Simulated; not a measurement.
# TiC (Fm-3m): optical mode 1 T1u, singlet against strain, fitted and tested on a withheld row

The database entry behind the starting cell differs from later determinations by our own check (0.1 to 0.3 % short, probably kX units), so it need not match the best structure at ambient conditions.

System: TiC (Fm-3m), 1 C and 1 Ti in the cell. From the study “TiC (Fm-3m): modes against uniaxial strain along [001]”.

Method: DFT PBEsol, scalar-relativistic, plane waves, PAW; PAW set soft_1. Settings shared by all rows: cutoff 420 eV, 16×16×16 k-mesh. These are harmonic frequencies at zero temperature: anharmonic shifts, linewidths and thermal expansion are left out. The PAW files were made for PBE; the program adapts parts of them to the functional of the run, but their partial waves stay those of PBE, an approximation that was not tested in this session. Only the zone centre was solved, so an instability at another wavevector cannot show here.

Optical modes are counted from below at rest and tracked from member to member by their patterns, and modes that stay within 0.3 cm⁻¹ of each other stand once; labels, where given, are those at rest; the edges not held and the atoms are relaxed in each cell; all runs use 16×16×16 k points and Methfessel-Paxton smearing of 0.2 eV.

Results; the value marked ? is withheld:

```
strain (%)  optical mode 1 T1u, singlet (cm⁻¹)
        -4                               658.9
        -3                                   ?
        -2                               596.8
        -1                               568.6
         0                               542.5
         1                               518.0
         2                               494.5
         3                               472.1
         4                               450.8
```

Q: Choose a law, fit it, and give the withheld optical mode 1 T1u, singlet (strain = -3 %).

**Law.** A mode that keeps its pattern shifts smoothly with strain, linearly at first; a cubic holds the slope and its change. In symbols, ω = c0 + c1 x + c2 x² + c3 x³, x in %, with optical mode 1 T1u, singlet in cm⁻¹.

**Fit.** Least squares on 8 rows gives c0 = 542.528, c1 = -25.4, c2 = 0.769 and c3 = -0.038676.

```
strain (%)  computed     fit  computed − fit
        -4     658.9  658.91           -0.01
        -2     596.8  596.71            0.09
        -1     568.6  568.74           -0.14
         0     542.5  542.53           -0.03
         1     518.0  517.86            0.14
         2     494.5  494.49            0.01
         3     472.1  472.20           -0.10
         4     450.8  450.76            0.04
```

At zero strain the mode shifts by -25.4 cm⁻¹, or -4.68 %, for each percent of strain.

**Prediction.** At strain = -3 % the law predicts 626.69 cm⁻¹. The computed value is 627.1 cm⁻¹, 0.41 above the prediction (0.1 % of it). The row lies between fitted rows, so this is an interpolation. The miss is 4.7 times the rms residual of the fit, 0.09.

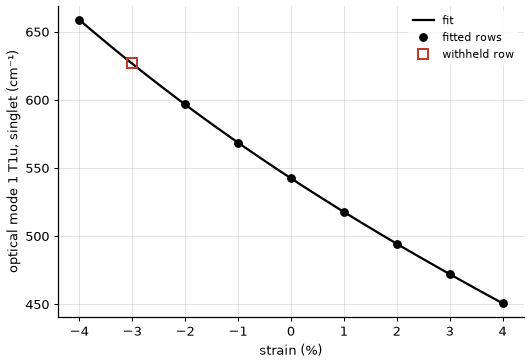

The rows, the fitted law and the withheld row.

Measured cost of this study's runs, whether or not they are used above (PBEsol, TiC, 2 atoms, k-mesh 16×16×16, cutoff 420 eV), all on 4 threads of Intel Xeon at 2.70GHz, shared host:

| run | runs | wall time |
| --- | --- | --- |
| cell relaxation | 10 | 3.5 to 11 s each |
| DFPT phonons | 9 | 8.2 to 24 s each |

[Logs are printed without paths, hosts, clocks, repeated set-up lines and the standing remarks that a program may print on its own settings, such as how far it seeks lower states.]

[Hosts, paths, dates, database ids (printed as entryN), source tags and the programs' standing remarks are cut or masked in the printed files.]
